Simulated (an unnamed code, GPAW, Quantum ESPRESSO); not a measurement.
# PdCoO2: valence-band photoemission, part 3 of 9

Aim: the valence spectrum of PdCoO2 from He I to hard X-rays, and which orbitals make each feature. Spin–orbit coupling is left out of the bands throughout.

unnamed code, Quantum ESPRESSO 7.5 and GPAW 26.7.0; DFT, LDA, plane-wave PAW, default files, scalar-relativistic (the session's first sound run).

So far. Step 2 (Self-consistent run, DOS and bands): The DOS rests on a finite mesh, so a small value at the Fermi level is uncertain. The starting moments died away, so the state found is non-magnetic. At the Fermi level the DOS is 0.73 states/eV a cell, and on the broadened curves Pd 4d holds 50 % of the total there. Step 3 (With a Hubbard U): No moment survives the cycle: this start ends non-magnetic.

## Step 4: With PBEsol

This step: DFT, PBEsol, plane-wave PAW, default files, scalar-relativistic (unnamed code).

The run is repeated with PBEsol on the same cell, to see how much the levels hang on the functional.

Contents of input.yaml:

```yaml
crystal:
  lattice:
    - [1.4224995077, 0.8212804737, 5.96]
    - [-1.4224995077, 0.8212804737, 5.96]
    - [0.0, -1.6425609474, 5.96]
  atoms:
    - { symbol: Pd, position: [0.0, 0.0, 0.0] }
    - { symbol: Co, position: [0.5, 0.5, 0.5], spin: 2.0 }
    - { symbol: O, position: [0.88785, 0.88785, 0.88785] }
    - { symbol: O, position: [0.11215, 0.11215, 0.11215] }
magnetization:
  spin_polarized: true
kpoints:
  mp_grid: { grid: [10, 10, 10] }
  band_path:
    path:
      - [[0.0, 0.0, 0.0], [0.5, 0.5, 0.5], [0.820674, 0.179326, 0.5]]
      - [[0.5, -0.179326, 0.179326], [0.5, 0.0, 0.0], [0.0, 0.0, 0.0], [0.339663, -0.339663, 0.0]]
      - [[0.660337, 0.0, 0.339663], [0.5, 0.0, 0.5], [0.0, 0.0, 0.0]]
    npoints: 12
scf:
  occupations: { method: fermi_dirac, width: 0.02 }
  n_extra_bands: 12
hamiltonian:
  xc: pbesol
  pseudopotentials: { kind: paw }
output:
  forces: true
  stress: true
  dos:
    projected: true
    de: 0.05
    e_range: [-30, 12]
    nscf_kmesh: { grid: [18, 18, 18] }
  fatbands: true
```

The run is started by

```
dft run input.yaml --threads 4 --pin off --max-ram 8192MiB --backend cpu --events-out ev --progress --plain --runs-dir out
```

Numbers of over 12 decimals in the logs are rounded to 6 here.

The program printed:

```text
[...]
Crystal: 4 atoms, lattice volume = 41.777 Å³
Basis set: ecut = 420 eV, 829 PW (Γ), FFT grids on a1−a3, a2−a3, a3, exchange–correlation on 40×40×90 points (8 copies of the dense FFT grid, shifted against one another)
Bands: 36, of which v1, the nominal top of the filled ones, is band 24 counted from 1 (23 counted from 0)
Symmetry: 12 space group operations
[...]
k-points: 116 of 1000
[...]
Starting moments: Σ|m| = 2 μB on 1 of 4 sites
[...]
SCF iter   1: F=—  HF=-13118.530512 eV  |F-HF|=—  |Δ(HF+E_count)|=         —  Δρ=1.85e-1 (↑8.32e-2 ↓1.85e-1)  dr2=1.67e1  dr2_m=4.54e0  M=0.320 μB ∫|m|=0.502 μB  β_m=0.30  ethr=3.10e-3  ⟨swp⟩=5.2  Hψ=33547  notcnv=0  defer=10
[...]
SCF iter  17: F=-13119.786511 eV  HF=-13119.786511 eV  |F-HF|=1.09e-11  |Δ(HF+E_count)|=  1.46e-10  Δρ=2.27e-7 (↑2.22e-7 ↓2.27e-7)  dr2=6.59e-11  dr2_m=1.16e-12  M=0.000 μB ∫|m|=0.000 μB  ethr=9.46e-12  ⟨swp⟩=7.1  Hψ=35602  notcnv=0
SCF 1 converged in 17 iterations: F = -13119.786511 eV  dr2 = 6.59e-11
[...]
SCF converged after 17 iterations
Magnetization: 0.0000 μB (23.5000 up, 23.5000 down)
Absolute magnetization: 0.0000 μB (∫|ρ↑−ρ↓|, with the PAW one-centre terms)
[...]
Per-site moments (μB) at R_I (Å): [(3.717951544975673e-6, 0.827162), (3.712247858883491e-7, 0.787881), (3.9128829887713647e-7, 0.787881), (3.9128829890950033e-7, 0.787881)]
Free energy (F): -13119.786511 eV
[...]
Internal energy: -13119.782614 eV  (E = F + TS)
E sigma→0 (E₀):  -13119.784562 eV
Entropy (-TS):   -0.003897 eV (-0.974 meV/atom)
Fermi energy:    14.368341 eV
[...]
--- Forces (eV/Å), atoms counted from 1 ---
  atom   1  Pd    -0.00000000     0.00000000     0.00000000
  atom   2  Co     0.00000000     0.00000000     0.00000000
  atom   3  O      0.00000000    -0.00000000    -0.31607395
  atom   4  O      0.00000000     0.00000000     0.31607395
  max |Σ_I F_I| component: 8.22e-32 eV/Å
--- Stress (GPa, compression-positive) ---
       -7.223224       0.000000       0.000000
        0.000000      -7.223224      -0.000000
        0.000000      -0.000000      -9.558114
  P = ⅓ Tr σ = -8.0015 GPa (-80.015 kbar)
--- Band table (eV; the first three rows and the last of 232) ---
  k-point 0 ↑: bands = [... 20 lower, 12.7360, 12.9690, 12.9690, 13.4251, 16.4212, 16.4212, 17.2013, 20.6127, ... 8 higher]
  k-point 1 ↑: bands = [... 20 lower, 12.7360, 13.0814, 13.2354, 13.4693, 16.1759, 16.3348, 17.3724, 21.1137, ... 8 higher]
  k-point 2 ↑: bands = [... 20 lower, 12.7240, 13.1938, 13.6138, 13.6400, 15.7426, 16.1435, 17.6799, 22.2675, ... 8 higher]
  k-point 115 ↓: bands = [... 20 lower, 12.8720, 13.6246, 13.6246, 13.9116, 16.1200, 16.1200, 18.4172, 19.4553, ... 8 higher]
```

It took 11 s on 4 threads of AMD EPYC 9B45 (Zen 5), shared host; peak memory 0.96 GiB.

Numbers from this step:

```yaml
free_energy: -13119.7865 eV
energy_at_zero_smearing: -13119.7846 eV
smearing_term_ts: 0.003897 eV
fermi_energy: 14.37 eV
pressure: -8.002 GPa
dos_at_the_fermi_level: 0.7094 states/eV/cell
```

Electronic bands along the path, in eV, zero at the Fermi level; # counts the bands kept:

```
     point  up #12  up #13  up #14  up #15  down #12  down #13  down #14  down #15
         Γ   -1.34   -1.34   -0.88    2.11     -1.34     -1.34     -0.88      2.11
         T   -0.68   -0.68   -0.40    1.81     -0.68     -0.68     -0.40      1.81
        H2   -0.99   -0.53    0.54    1.36     -0.99     -0.53      0.54      1.36
jump to H0   -0.99   -0.53    0.54    1.36     -0.99     -0.53      0.54      1.36
         L   -0.57   -0.28    0.85    1.37     -0.57     -0.28      0.85      1.37
         Γ   -1.34   -1.34   -0.88    2.11     -1.34     -1.34     -0.88      2.11
        S0   -0.99   -0.51    0.52    1.37     -0.99     -0.51      0.52      1.37
jump to S2   -0.99   -0.51    0.52    1.37     -0.99     -0.51      0.52      1.37
         F   -0.64   -0.28    0.21    2.00     -0.64     -0.28      0.21      2.00
         Γ   -1.34   -1.34   -0.88    2.11     -1.34     -1.34     -0.88      2.11
```

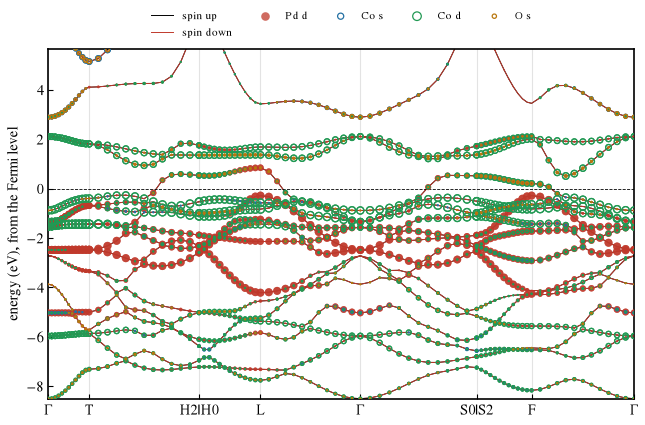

Electronic bands along the path; the two colours are the two spins; dots are coloured as in the legend, and their area grows with the weight.

Maxima picked by a test of local sharpness, so broad peaks and shoulders can be missing; peaks within 0.45 eV of a curve's cut are left out. Valence peaks, by row:

```
photon energy (eV)  binding energy (eV)  height (% of the maximum within 13 eV)  main shell  its share (%)
              21.2                 7.25                                   71.46        O 2p          88.51
              21.2                 5.65                                   88.87        O 2p          87.08
              21.2                 4.75                                   88.76        O 2p          80.23
              21.2                  1.7                                     100       Pd 4d          81.89
              21.2                 0.65                                   84.76       Pd 4d          35.41
               100                19.05                                   22.29        O 2s           90.1
               100                  6.9                                   23.18        O 2p          68.21
               100                 5.65                                   36.11        O 2p          54.52
               100                  0.7                                     100       Co 3d          91.05
               150                19.05                                   22.57        O 2s          90.19
               150                 6.85                                   17.24        O 2p           55.5
               150                 5.65                                   28.91       Co 3d          56.62
               150                  0.7                                     100       Co 3d           94.1
              1487                19.05                                   40.42        O 2s          94.44
              1487                  7.3                                   11.51       Pd 4d          62.52
              1487                 5.75                                   15.98       Pd 4d           50.1
              1487                  4.8                                    22.1       Pd 4d          78.06
              1487                 3.65                                   35.68       Pd 4d          93.93
              1487                 1.65                                     100       Pd 4d          90.09
              1487                  0.7                                   69.34       Pd 4d          49.41
              5950                19.05                                   84.49        O 2s          96.03
              5950                  7.4                                   12.35       Pd 4d          60.23
              5950                  5.9                                   13.89       Pd 4d          62.89
              5950                  4.8                                   22.51       Pd 4d          80.38
              5950                 3.65                                   36.87       Pd 4d          95.37
              5950                  1.7                                     100       Pd 4d          95.47
              5950                 0.75                                   51.84       Pd 4d           70.6
```

Spectra as before, but with a recipe of its own (widths, and in some runs the light), which changes peak heights and what is resolved: Gaussian 0.35 eV, Lorentzian 0.1 eV plus 0.03 times the binding energy, linear light, analyser at 30°, Fermi edge at 77 K; some photon energies differ too.

The two runs compared:

```
                               quantity  this run  base run  difference
DOS at the Fermi level (states/eV/cell)    0.7094    0.7345     -0.0251
```

No moment survives the cycle: this start ends non-magnetic.

[end of part 3 of 9]

[Logs are printed without paths, hosts, clocks, repeated set-up lines and the standing remarks that a program may print on its own settings, such as how far it seeks lower states.]

[Hosts, paths, dates, database ids (printed as entryN), source tags and the programs' standing remarks are cut or masked in the printed files.]

[Maps of the electrostatic potential energy from the unnamed code leave out the sawtooth potential of an applied field or a dipole correction, so their vacuum need not be flat; work functions include it.]

[Peak lists hold at most the 14 tallest peaks of each spectrum; further lines can be left out.]
